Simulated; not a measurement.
# Infrared lines of WN₂

WN₂, hexagonal, space group P6̄m2 (No. 187), a = 2.874 Å and c = 3.869 Å. The modes were computed with LDA by linear response (a plane-wave cutoff of 980 eV and 9 × 9 × 6 k-points). Each line is drawn with a width of 10 cm⁻¹, chosen for the plot; the lines are those of transverse modes, and the longitudinal ones of polar modes lie higher.

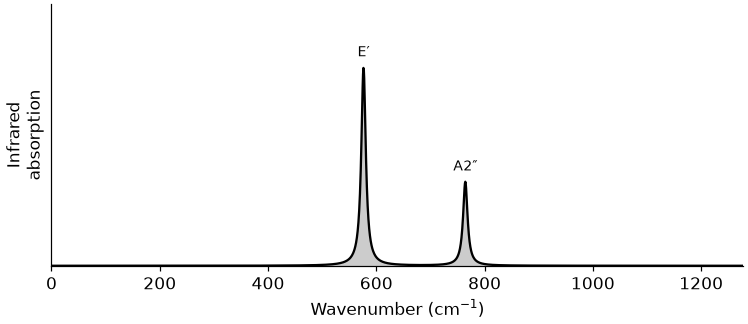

Of the 9 modes at the zone centre three are acoustic. The other 6 lie at four frequencies. The strongest infrared line is the E′ one at 576.4 cm⁻¹.

Whether WN₂ takes this structure at room conditions isn't tested here.

Cost of the run (DFPT phonons, LDA, WN2, 3 atoms, k-mesh 9×9×6, cutoff 979.6 eV): 44 s of wall time on 4 threads of Arm Neoverse V2, shared host.
